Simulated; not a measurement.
# Resistivity of Tl from phonon scattering

Tl (space group P6₃/mmc, No. 194), a = 3.571 Å and c = 5.671 Å. Computed with PBE: phonons by linear response on 3 × 3 × 2 wavevectors and couplings interpolated to an 18 × 18 × 12 mesh, at the computed lattice constants.

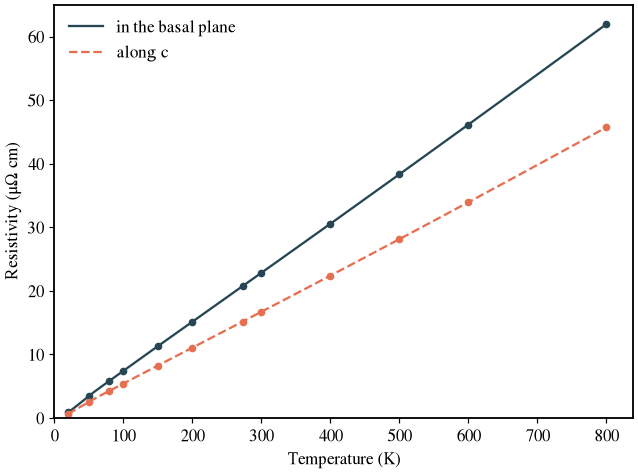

At 300 K scattering by phonons gives 22.8 μΩ cm in the basal plane and 16.7 μΩ cm along c. Above room temperature the resistivity in the basal plane rises as T to the power 1.02, in proportion to T, as the number of phonons does. Between the two finest meshes of electron states the mean over directions at 300 K still changes by 8 %. Impurities, defects and surfaces, which add to the resistivity of a real sample, are left out.

Spin–orbit coupling is left out; with Tl in the crystal it can change these values noticeably.

Measured cost: 9.1 min on 4 threads of Arm Neoverse V1, shared host (DFPT phonons and electron-phonon coupling, PBE, Tl, 2 atoms, k-mesh 12×12×6, cutoff 420 eV, q-mesh 3×3×2, dense mesh 18×18×12).
